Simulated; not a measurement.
# H_i (bond centre, by Cl) in KCl (Fm-3m), charge −1, part 2 of 2

Wanted: the geometry of H_i (bond centre, by Cl) at charge −1 in KCl (Fm-3m), and the states that it brings. We take a cell of 54 host atoms with 1 H put in.

Plane-wave PAW DFT, PBEsol; relaxation and single points of a defect supercell at fixed charge in a uniform background.

So far: The structure; Relaxation, PBEsol.

### Step 3. Single point

Level of this step: plane-wave PAW DFT, PBEsol; single point of a charged defect supercell on the structure relaxed with PBEsol.

The relaxed structure is kept and the sampling changed to a 2×2×2 shifted mesh. This run also reports how far each state near the gap is spread.

The sampling is now a 2×2×2 shifted mesh.

The input, qm1.point/input.yaml:

```yaml
crystal:
  checkpoint: "../qm1.relax.run"
  host: checkpoint
total_charge: -1
basis:
  ecutwfc: 420
  xc_grid: 2
hamiltonian:
  xc: pbesol
kpoints:
  mp_grid: { grid: [2, 2, 2], shift: [0.5, 0.5, 0.5] }
scf:
  occupations: { method: fermi_dirac, width: 0.01 }
  max_iter: 60
output:
  forces: true
  eigenvalues: true
  charged_corrections:
    epsilon: 2.38
    static_epsilon: 5.25
    defect_position: [0.431039, 0.568961, 0.568961]
  eigenstates: { localisation: true }
  populations: true
  band_densities: [{ bands: [v1, v1] }, { bands: [c1, c1] }]
  write_density: true
  write_potential: true
  volumetric_format: npy
checkpoint:
  read: "../qm1.relax.run"
  write: "../qm1.point.run"
  compress: false
  write_wavefunctions: false
  write_every: 100000
```

Launch:

```bash
dft run input.yaml --threads 4 --pin off --max-ram 14131MiB --backend cpu --events-out ev --progress --plain --runs-dir out
```

Numbers of over 12 decimals in the logs are rounded to 6 here.

The log of the run:

```text
[...]
crystal.checkpoint: the structure is that of <dir>, a `relax` run, at its step 16: its result, under pbesol at a charge of -1 e; 55 atoms read, 0 with a starting moment; crystal.structure_sha256 for this input is
[...]
Crystal: 55 atoms, lattice volume = 1642.389 Å³
Basis set: ecut = 420 eV, 32143 PW (Γ), exchange–correlation on 180×180×180 points (8 copies of the dense FFT grid, shifted against one another)
Bands: 272, of which v1, the nominal top of the filled ones, is band 217 counted from 1 (216 counted from 0)
Symmetry: 1 space group operations
[...]
k-points: 4 of 8 (time reversal used)
[...]
Stability of the state it starts from, as read at its close in the unpolarized treatment: not read negative (Ritz values of 1 − χ₀K, real part plus size of imaginary part, from 1.0 to 1.9, by its mixing steps under no symmetry)
[...]
iter 1 solved again at ethr=9.32e-8 eV; its pass at ethr=3.10e-3 eV (dr2=4.04e-4 eV) is discarded
[...]
SCF iter   5: F=-69689.437532 eV  HF=-69689.437532 eV  |F-HF|=1.27e-8  |Δ(HF+E_count)|=   1.50e-7  Δρ=6.76e-7  dr2=9.02e-9  ethr=2.30e-11  ⟨swp⟩=16.5  Hψ=7813  notcnv=0
SCF 1 converged in 5 iterations: F = -69689.437532 eV  dr2 = 9.02e-9
[...]
SCF converged after 5 iterations
Free energy (F): -69689.437532 eV
[...]
Internal energy: -69689.437532 eV  (E = F + TS)
E sigma→0 (E₀):  -69689.437532 eV
Fermi energy:    5.214670 eV
[...]
--- Forces (eV/Å), atoms counted from 1 ---
  atom   1  K     -0.00007597    -0.00044096    -0.00024468
  atom   2  Cl    -0.00077858    -0.00069808    -0.00085410
  [... 9 atoms left out ...]
  atom  12  Cl    -0.00060343    -0.00056569    -0.00084277
  [... 3 atoms left out ...]
  atom  16  Cl    -0.00052112    -0.00103792    -0.00059706
  [... 11 atoms left out ...]
  atom  28  Cl     0.00332724    -0.00142964    -0.00087842
  atom  29  K      0.00060253    -0.00013985    -0.00054204
  [... 3 atoms left out ...]
  atom  33  K      0.00058929    -0.00088380    -0.00001855
  atom  34  Cl     0.00344516    -0.00205355     0.00414627
  atom  35  K     -0.00554172     0.00306781     0.00302990
  [... 11 atoms left out ...]
  atom  47  K      0.00101200     0.00118915     0.00209382
  [... 3 atoms left out ...]
  atom  51  K      0.00141845     0.00239556     0.00039184
  [... 3 atoms left out ...]
  atom  55  H     -0.00187437     0.00332249     0.00305494
  max |Σ_I F_I| component: 7.31e-6 eV/Å
--- Charged-cell corrections in eV (Makov–Payne, q = -1.000 e, ε = 2.380 of the electrons, 5.250 with the ions) ---
[...]
E_corr1          = +0.740558  (monopole, q²α_M/2εL)
  F Makov-Payne    = n/a  (the rows are of the electrons' constant alone; dft place-levels tells what screens the charge)
[...]
--- Band table (eV) ---
[...]
[... further k-points left out ...]
--- Löwdin populations: 55 sites ---
  site symbol       q [e]
     0      K      8.2454
     1     Cl      7.7030
  [... 9 atoms left out ...]
    11     Cl      7.7023
  [... 3 atoms left out ...]
    15     Cl      7.7023
  [... 11 atoms left out ...]
    27     Cl      7.7041
    28      K      8.2446
  [... 3 atoms left out ...]
    32      K      8.2446
    33     Cl      7.7041
    34      K      8.2600
  [... 11 atoms left out ...]
    46      K      8.2599
  [... 3 atoms left out ...]
    50      K      8.2599
  [... 3 atoms left out ...]
    54      H      1.6500
  spilling = 0.003962 (of n_electrons = 434.000000)
--- Band densities, each state counted as filled ---
  window                                       electrons  max residual (eV)  cut levels
  bands: [v1, v1]                               2.000000             3.3e-9           0
  bands: [c1, c1]                               2.000000             2.2e-4           0
```

The job ended after 2.1 min (4 threads of Arm Neoverse V2, shared host; peak memory 7.2 GiB; 7.7 min of CPU time).

Reading the cycles: dr2 is the Hartree energy of the density residual (eV), the measure of convergence; HF is the Harris–Foulkes estimate of the energy, which meets the free energy F at convergence.

Under PBEsol at a 2×2×2 shifted mesh the largest force component on this structure is 0.01 eV/Å.

States next to the filling edge at the first k-point, on the run's own zero (eigenstates.tsv). The participation number counts the atoms that a state is spread over, of 55; bands count from 0.

```
spin  band  energy (eV)  occupation  participation  largest share on  share
both   211        0.929        2.00            6.6              Cl28   0.32
both   212        0.930        2.00            6.7              Cl28   0.31
both   213        1.004        2.00            3.5              Cl28   0.51
both   214        1.045        2.00            5.3              Cl46   0.37
both   215        1.047        2.00            5.1              Cl34   0.32
both   216        4.149        2.00            1.8               H55   0.73
both   217        6.258        0.00           53.4               K19   0.02
both   218        7.318        0.00           52.4                K5   0.02
both   219        7.569        0.00           50.9               K19   0.03
both   220        7.569        0.00           50.9                K7   0.03
both   221        7.598        0.00           49.3                K1   0.03
```

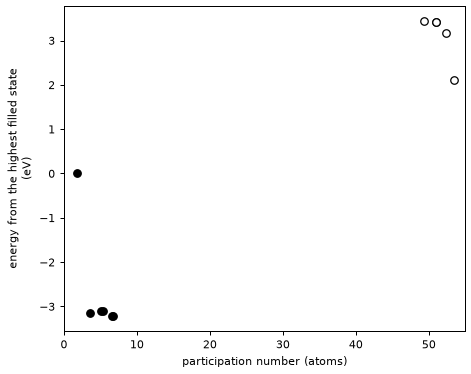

States next to the filling edge at the first k-point: energy against spread. Filled marks are occupied, open marks empty.

Under PBEsol at the first k-point of a 2×2×2 shifted mesh, the highest filled state is spread over 2 of 55 atoms, and the lowest empty one, 2.11 eV above it, is spread over 53 of 55 atoms.

Löwdin populations of the atoms near the centre, and their excess over far atoms of the same element, which can also hold differences between inequivalent host sites (the log counts sites from 0):

```
atom  distance from the centre (Å)  electrons  excess
Cl28                          1.56      7.704   0.002
 K35                          1.69      8.260   0.015
 H55                          2.17      1.650       -
 K51                          3.17      8.260   0.015
 K47                          3.17      8.260   0.015
 K33                          3.44      8.245   0.000
 K29                          3.45      8.245   0.000
Cl16                          3.64      7.702   0.000
```

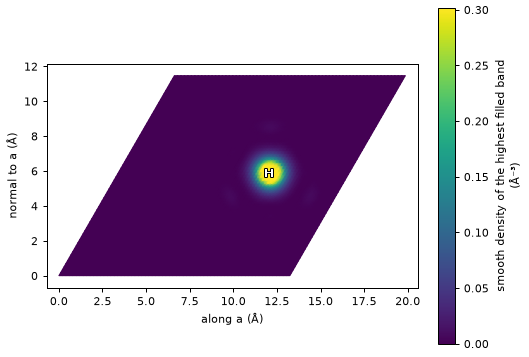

Smooth density of the highest filled band in the ac plane at fractional y = 0.569, through the centre, with atoms of H within 0.45 Å of it.

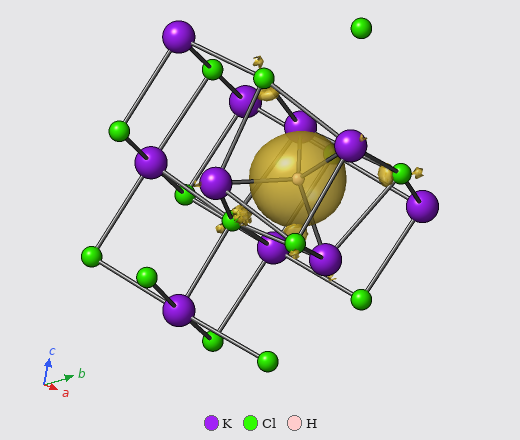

Surface of smooth density of the highest filled band = 0.031 Å⁻³, which holds about 70 % of the integral of its size. Atoms within 5.5 Å of the centre are drawn. Bonds to atoms that aren't drawn are left out.

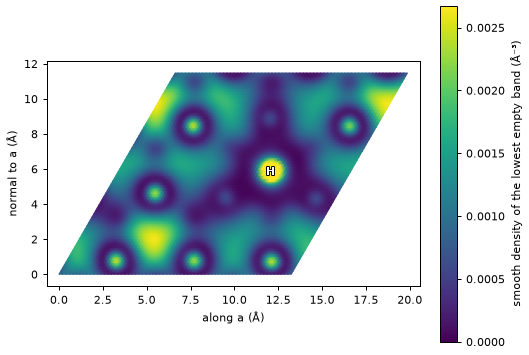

Smooth density of the lowest empty band in the ac plane at fractional y = 0.569, through the centre, with atoms of H within 0.45 Å of it.

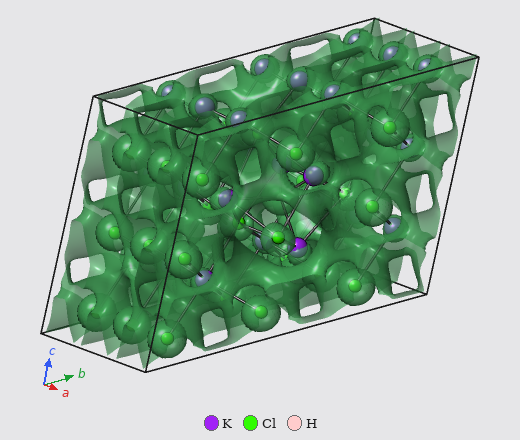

Surface of smooth density of the lowest empty band = 0.0013 Å⁻³, which holds about 70 % of the integral of its size.

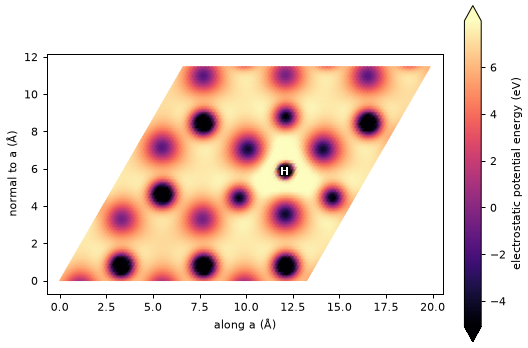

Electrostatic potential energy in the ac plane at fractional y = 0.569, through the centre, with atoms of H within 0.45 Å of it. With pseudopotentials it is smooth inside the atoms' cores, unlike the true potential.

From the caveats of place-levels on the PBEsol run of this state at a 2×2×2 shifted mesh, each cut to its opening words:

- charge −1: its displacements don't fall off away from the defect: farther atoms stand 0.021 Å off the host's places

### Step 4. Results

```
charge                                                                 : −1
total moment                                                           : none, the run has no spin polarisation
energy gained in the first finished relaxation of this state as set up : 4.72 eV, from the start as set up
largest displacement from the places given at the start                : 2.17 Å
neighbours of H55                                                      : K 2.45, K 2.46, K 2.46, K 2.46, Cl 3.06, Cl 3.06, Cl 3.07, Cl 3.07 Å
correction by place-levels, image charge and alignment (PBEsol)        : 0.30 eV
highest filled state at the first k-point                              : spread over 2 of 55 atoms
lowest empty state at the first k-point                                : 2.11 eV above it, spread over 53 of 55 atoms
```

**Reading.** At charge −1 the cell relaxes by 4.72 eV from its start (a figure that depends in part on that start) in its first finished relaxation; after the last one (PBEsol) atoms stand up to 2.17 Å from the places given at the start; at the first k-point the highest filled state is spread over 2 of 55 atoms and the lowest empty one lies 2.11 eV above it. place-levels (PBEsol) holds charge −1 at 0 μB, and puts (0/−1) at 3.27 eV (no change of the lowest state) above the valence top, with a gap of 5.10 eV. The energy fell by 4.724 eV from the randomly displaced start; against the sites as typed, H55 ends farthest off, by 2.17 Å, once the mean shift is taken out. H55 ends 2.17 Å from where it was put, so the defect's name tells the start alone. Against a neutral run at the same places, place-levels reads the difference in charge as narrow (0.90 Å where it is widest against the cell, wide from 1.87 Å); the carrier so read can be that of either run. Keep in mind: PBEsol makes the gap too small and tends to spread out bound carriers.

[Logs are printed without paths, hosts, clocks, repeated set-up lines and the standing remarks that a program may print on its own settings, such as how far it seeks lower states.]

[Hosts, paths, dates, database ids (printed as entryN), source tags and the programs' standing remarks are cut or masked in the printed files.]

[A defect's name tells the site on which it was built; relaxed atoms can leave that site.]

[For some hosts the program warned that the k-mesh of the response run may be too coarse for force constants and the static dielectric constant; such warnings are not shown here.]
